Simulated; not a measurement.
**Single-point calculation, with input and output: MoSi₂**

The run: single-point calculation of MoSi₂ (I4/mmm, 3 atoms in the cell). Method and program: DFT PBE, scalar-relativistic, plane waves, PAW, PAW set soft_1, no spin polarisation.

The structure derives from an entry of the Crystallography Open Database. Figures and captions count atoms from 1; the log counts them from 0 in places.

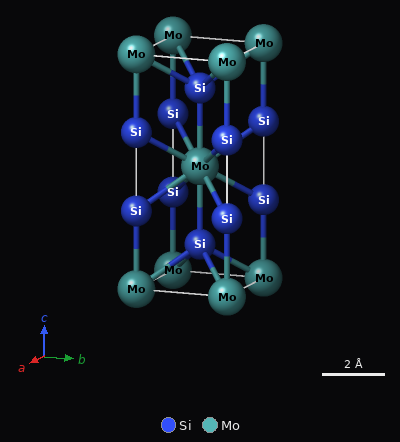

Fig. 1: The structure (ball-and-stick view of the cell 2 times as large as that of the calculation, set on its symmetry axes, seen slightly off an axis). An atom can appear more than once, as a periodic image.

Input
```yaml
crystal:
  lattice:
    - [-1.6, 1.6, 3.9305]
    - [1.6, -1.6, 3.9305]
    - [1.6, 1.6, -3.9305]
  atoms:
    - { symbol: Si, position: [0.333, 0.333, 0.0] }
    - { symbol: Si, position: [0.667, 0.667, 0.0] }
    - { symbol: Mo, position: [0.0, 0.0, 0.0] }
basis:
  ecutwfc: 420
kpoints:
  mp_grid: { grid: [8, 8, 8] }
hamiltonian:
  xc: pbe
  pseudopotentials: { kind: paw, paw: { folder: soft_1 } }
scf:
  occupations: { method: gaussian, width: 0.1 }
output:
  forces: true
  stress: true
  eigenvalues: true
```

Run on 1 thread of Intel Xeon @ 2.50GHz (Skylake/Cascade Lake), 32 GiB of memory available, shared host.

Launched with:
```bash
dft run input.yaml --threads 1 --pin off --max-ram 3072MiB --backend cpu --events-out ev --progress --plain --runs-dir out
```

Output
```
basis.fft_grid_basis auto: the FFT boxes are laid along the combinations [[1, 0, 1], [0, 1, 1], [0, 0, 1]] of the cell's own vectors, 3.200, 3.200 and 4.535 Å long. The dense box has 24×24×32 points. Along the cell's own vectors, as sized, it would have 32×32×32, 1.78 times as many. Of the 16 symmetry operations that the crystal satisfies within crystal.symmetry.tolerance (time reversal apart; of a slab, those that keep its plane) the dense box along the cell's own vectors carries 16, and the one as laid loses 12 of those. basis.fft_grid_basis: typed keeps the cell's own vectors: state it where this run's energies or levels are differenced outside the engine with another run's, or held beside a run that keeps those vectors.
Engine: dft, x86_64-unknown-linux-gnu
Pseudopotentials: kind: paw
Pseudopotential: Si, paw, valence charge 4, recommended cutoff 420 eV (normal), [file]
Pseudopotential: Mo, paw, valence charge 14, recommended cutoff 420 eV (normal), [file]
Functional definition: PBE
  parameter kappa = 0.804
  parameter beta = 0.06672455060314922
  exchange = pbe_x(kappa = kappa, mu = beta*pi^2/3)
  correlation = pbe_c(beta = beta)
Crystal: 3 atoms, lattice volume = 40.248 Å³
Basis set: ecut = 420 eV, 769 PW (Γ), FFT grids on a1+a3, a2+a3, a3, exchange–correlation on 48×48×64 points (8 copies of the dense FFT grid, shifted against one another)
Bands: 15, of which v1, the nominal top of the filled ones, is band 11 counted from 1 (10 counted from 0)
Symmetry: 16 space group operations
Space group: I4/mmm (ITA 139), of the structure as read, at distance tolerance 3.4e-5 Å
k-points: 59 of 512
Non-local potential: Si, projectors of the file, l = 0: 2, l = 1: 2, l = 2: 1
Non-local potential: Mo, projectors of the file, l = 0: 3, l = 1: 2, l = 2: 2, l = 3: 1
PAW form: soft (Blöchl's): semilocal exchange-correlation on the pseudo side does not see the compensation charge
PAW one-centre angular grid: Si, 110 points (default); XC on 64 Gauss nodes
PAW one-centre angular grid: Mo, 590 points (default); XC on 64 Gauss nodes
Initial density: superposition of atomic densities (chi_scale 0.1, normalization cell, long waves kept (reshape's long-wave potential 0.00 eV rms))
Initial wavefunctions: pseudopotential atomic-orbital guess
Functional: x = pbe(κ = 0.804, μ = 0.2195149727645171), c = pbe(β = 0.06672455060314922)
SCF iter   1: F=—  HF=-6230.385292 eV  |F-HF|=—  |Δ(HF+E_count)|=         —  Δρ=9.32e-2  dr2=5.41e0  ethr=3.10e-3  ⟨swp⟩=5.6  Hψ=5152  notcnv=0
preconditioner: auto → Kerker (q_TF=auto, 2.467 Å⁻¹)  [metal: Δε(μ)=0.030 eV  Ē_g=8.109 eV  σ=0.100 eV  W_gap=0.16  n_scr=10 (ndim 8)  ℏωp=21.9 eV  f_vac=0.000  D(μ)=0.87/eV (n_scr^D=2)]
SCF iter   2: F=—  HF=-6229.204749 eV  |F-HF|=—  |Δ(HF+E_count)|=    1.18e0  Δρ=3.07e-2  dr2=2.75e-1  ethr=3.10e-3  ⟨swp⟩=2.5  Hψ=2219  notcnv=0  defer=3
preconditioner: auto → none  [insulator: Δε(μ)=0.150 eV  Ē_g=7.791 eV  σ=0.100 eV  W_gap=0.61  n_scr=10 (ndim 8)  ℏωp=21.9 eV  f_vac=0.000  D(μ)=0.26/eV (n_scr^D=0)  ε∞_Penn≈8.9]
SCF iter   3: F=—  HF=-6229.153395 eV  |F-HF|=—  |Δ(HF+E_count)|=   5.14e-2  Δρ=1.08e-2  dr2=2.39e-2  ethr=1.25e-3  ⟨swp⟩=2.5  Hψ=1422  notcnv=0  defer=3
SCF iter   4: F=—  HF=-6229.154883 eV  |F-HF|=—  |Δ(HF+E_count)|=   1.49e-3  Δρ=1.38e-3  dr2=1.25e-3  ethr=1.08e-4  ⟨swp⟩=2.8  Hψ=1491  notcnv=0  defer=3
SCF iter   5: F=—  HF=-6229.154530 eV  |F-HF|=—  |Δ(HF+E_count)|=   3.53e-4  Δρ=2.58e-4  dr2=3.90e-5  ethr=5.69e-6  ⟨swp⟩=2.0  Hψ=1259  notcnv=0  defer=3
SCF iter   6: F=—  HF=-6229.154517 eV  |F-HF|=—  |Δ(HF+E_count)|=   1.25e-5  Δρ=6.72e-5  dr2=1.93e-6  ethr=1.77e-7  ⟨swp⟩=2.0  Hψ=1250  notcnv=0  defer=3
SCF iter   7: F=-6229.154517 eV  HF=-6229.154517 eV  |F-HF|=1.69e-8  |Δ(HF+E_count)|=   2.61e-7  Δρ=7.86e-6  dr2=2.66e-8  ethr=4.55e-10  ⟨swp⟩=5.9  Hψ=4389  notcnv=0
SCF 1 converged in 7 iterations: F = -6229.154517 eV  dr2 = 2.66e-8
  greatest PAW one-centre occupation: 0.999 electrons in one spin orbital (limit 2), on the Mo atom at site 2 (counted from 0), in its partial waves of l = 0
```

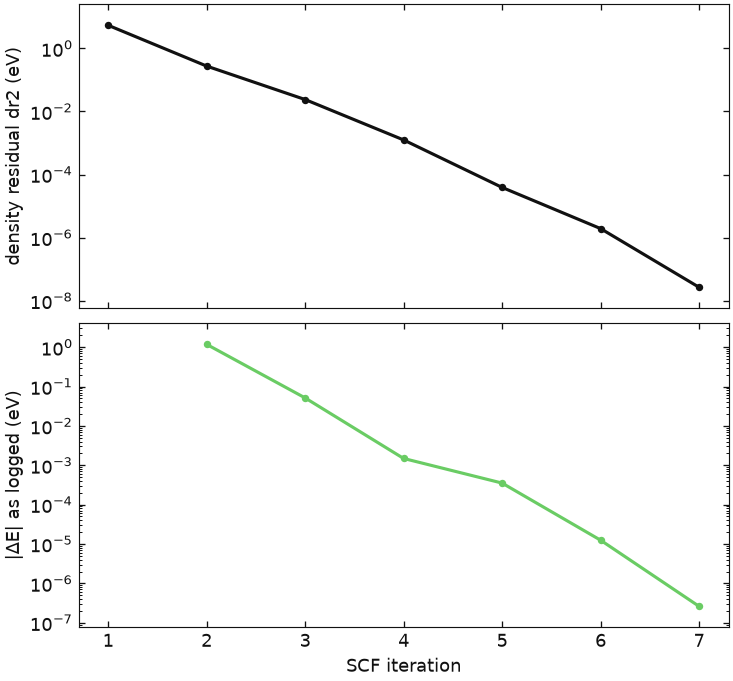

Fig. 2: Convergence of the self-consistent field: density residual dr2 and size of the energy change against the SCF iteration. The residual falls at every step.

```
SCF converged after 7 iterations
Free energy (F): -6229.154517 eV
Harris-Foulkes:  -6229.154517 eV  (|F-HF|=1.69e-8)
Internal energy: -6229.153642 eV  (E = F + TS)
E sigma→0 (E₀):  -6229.154080 eV
Entropy (-TS):   -0.000876 eV (-0.292 meV/atom)
Fermi energy:    15.881599 eV
--- Per-component energies (eV) ---
  E_band       = -46.995186
  E_kinetic    = 512.032699
  E_local      = -1128.020897  (includes V_loc(G=0)·N_el)
  E_nonlocal   = 192.455144
  E_hartree    = 430.266835
  E_xc         = -293.294409
  E_vxc        = -320.955102  (∫ρ·V_xc dr)
  E_paw        = -4235.071019  (= ΣΔE_a)
  E_vpaw       = -163.046370  (= ΣTr[D̂ρ^β])
  E_aug_tail   = 0.000123  (compensation charges beyond the density's cutoff)
  E_ewald      = -1707.522119
  E_smearing   = -0.000876  (= −TS)
  E_closure    = 0.000000  (closes the sum)
  Σ components = -6229.154517   (vs F -6229.154517, Δ=0.00e0)
--- Forces (eV/Å), atoms counted from 1 ---
  atom   1  Si     0.00000000     0.00000000     0.31740171
  atom   2  Si    -0.00000000     0.00000000    -0.31740171
  atom   3  Mo     0.00000000     0.00000000    -0.00000000
  max |Σ_I F_I| component: 1.11e-16 eV/Å
--- Stress (GPa, compression-positive) ---
        2.759285       0.000000       0.000000
        0.000000       2.759285       0.000000
        0.000000       0.000000       1.206559
  P = ⅓ Tr σ = 2.2417 GPa (22.417 kbar)
--- Band table (eV; the first three rows and the last of 59) ---
  k-point 0: bands = ["-44.7659", "-18.9307", "-18.8217", "-18.8217", "2.5045", "9.6269", "12.4985", "12.9540", "13.3058", "13.3058", "16.3846", "19.0376", "19.0781", "19.6056", "19.6056"]
  k-point 1: bands = ["-44.7606", "-18.9233", "-18.8582", "-18.8534", "2.9814", "10.0330", "11.4773", "12.2711", "13.0982", "14.3587", "14.9083", "18.2204", "19.3314", "19.5928", "19.7725"]
  k-point 2: bands = ["-44.7478", "-18.9396", "-18.9294", "-18.9060", "4.3037", "10.5000", "10.6888", "10.7344", "13.2804", "13.5739", "14.2477", "18.7860", "19.2891", "19.5547", "19.6956"]
  k-point 58: bands = ["-44.7654", "-18.9549", "-18.8234", "-18.8234", "4.3228", "5.9696", "12.4729", "13.6800", "15.3799", "15.3799", "15.4361", "15.4361", "16.5188", "20.5822", "21.1191"]
```

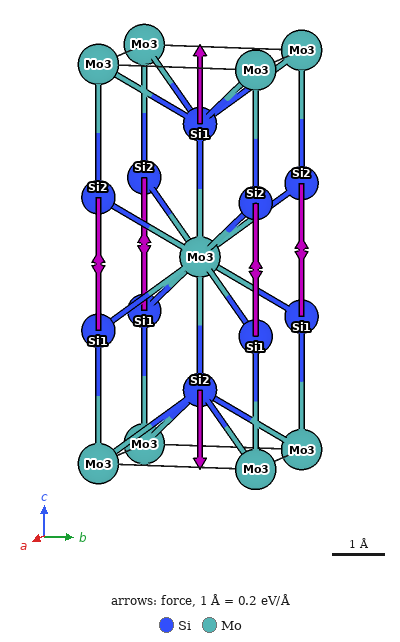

Fig. 3: Forces on the atoms as pink arrows (ball-and-stick view of the cell 2 times as large as that of the calculation, set on its symmetry axes, seen slightly off an axis; atoms are numbered from 1 in the order of the input). The largest act on Si1, Si2 (0.32 eV/Å). The geometry is not a stationary point of this energy.

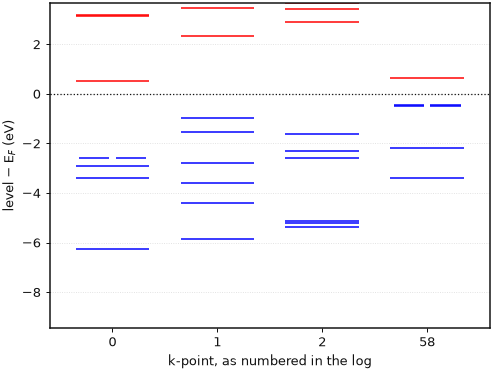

Fig. 4: Kohn–Sham levels near the Fermi level (dotted) at the few k-points that the log prints; levels within 0.02 eV of each other stand side by side. The system is metallic on the full mesh.

Results in brief

```tsv
quantity	value
outcome	converged
space group (tolerance 0.01 Å)	I4/mmm (139)
electrons treated	22
free energy	−6229.1545 eV
Fermi energy	15.882 eV
gap on the k-point mesh	none (metallic)
pressure	2.24 GPa
largest force (length of the vector)	0.317 eV/Å
wall time	2.2 s
peak memory	0.38 GiB
```
